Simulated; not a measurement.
## Electronic structure of CsSnI3 in real space

Input file:

```
crystal:
  lattice:
    - [6.20589, 0.0, 0.0]
    - [0.0, 6.20589, 0.0]
    - [0.0, 0.0, 6.20589]
  atoms:
    - { symbol: Cs, position: [0.0, 0.0, 0.0] }
    - { symbol: Sn, position: [0.5, 0.5, 0.5] }
    - { symbol: I, position: [0.0, 0.5, 0.5] }
    - { symbol: I, position: [0.5, 0.0, 0.5] }
    - { symbol: I, position: [0.5, 0.5, 0.0] }
scf:
  occupations: { method: fixed }
output:
  forces: true
  stress: true
  eigenvalues: true
  write_density: true
  write_potential: true
  elf: true
  volumetric_format: npy
kpoints:
  mp_grid: { grid: [6, 6, 6] }
relax:
  f_tol: 0.003
  max_steps: 60
```

Run with:

```sh
dft run input.yaml --threads 8 --pin off --max-ram 32768MiB --backend cpu --events-out ev --progress --plain --runs-dir out
```

Below, planes, directions and counts refer to the conventional cell (a = 6.21 Å, b = 6.21 Å, c = 6.21 Å, α = 90.00°, β = 90.00°, γ = 90.00°).

The fields are those of the relaxed geometry.

Space group Pm-3m.

Computed with DFT PBE, scalar-relativistic, plane waves, PAW.

The density is the valence pseudo-density of a PAW calculation; it isn't the true density close to the nuclei.

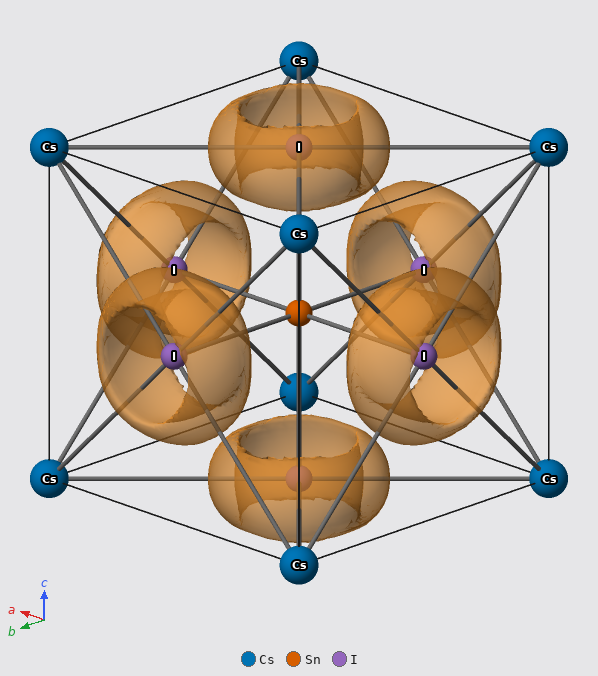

Figure 1. Isosurface of the ELF at 0.75 (orange), seen at an oblique angle. Core shells and regions of very low density are left out. Sticks mark near contacts.

Describe the localisation domains.

The ELF exceeds this value in three regions wrapped around I (the valence shell of each), counted in one cell of 5 atoms. Any copies at cell faces, edges or corners count once. Profiles from the grid: Sn–I (3.10 Å): the ELF peaks at about 0.65 in the valence shell of I, 1.2 Å from its nucleus, and drops to about 0.30 between the two atoms. Cs–I (4.39 Å): the ELF peaks at about 0.80 in the valence shell of I, 1.4 Å from its nucleus, and drops to about 0 between the two atoms; an ionic contact with no shared pair.

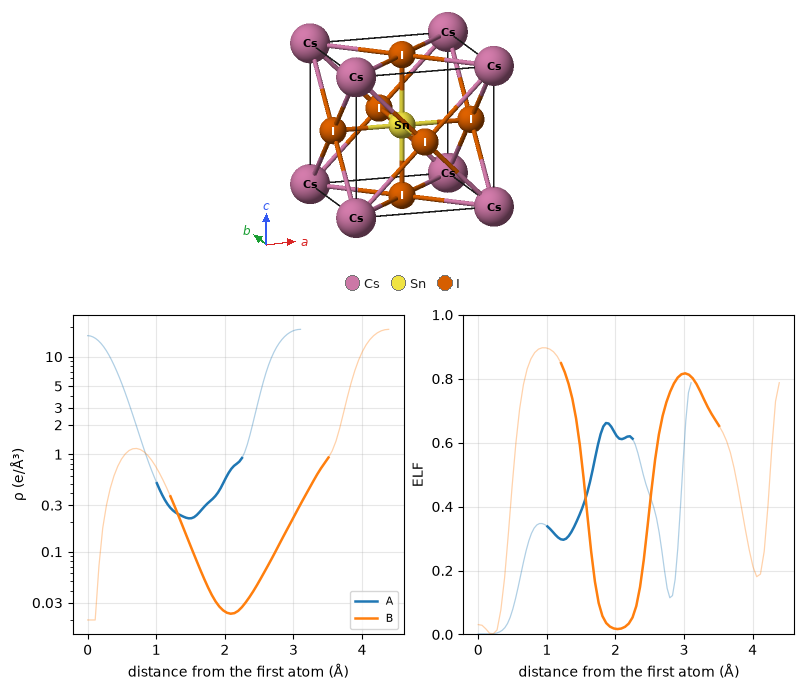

Figure 2. Valence electron density and ELF along straight lines between neighbouring atoms. Thin, pale parts lie inside the atomic spheres. The structure is drawn too.

Which curve belongs to which contact (Cs–I and Sn–I)? The first atom named is at distance zero.

Curve A: Sn–I (3.10 Å): the density is about 0.23 e/Å³ at the midpoint; the ELF peaks at about 0.65 in the valence shell of I, 1.2 Å from its nucleus, and drops to about 0.30 between the two atoms. Curve B: Cs–I (4.39 Å): the density is about 0.02 e/Å³ at the midpoint; the ELF peaks at about 0.80 in the valence shell of I, 1.4 Å from its nucleus, and drops to about 0 between the two atoms: an ionic contact with no shared pair.

Metal or insulator at this level of theory?

It is gapped, with a Kohn–Sham gap of 0.31 eV on the k-point mesh (the band edges may lie off the mesh, which would make the gap smaller).

The PBE relaxation behind this (5 atoms in its input) took 1.7 s on 8 threads of Intel Xeon 6975P-C (Granite Rapids), with a peak memory of 0.95 GiB. The host was shared, and the program was a development build.
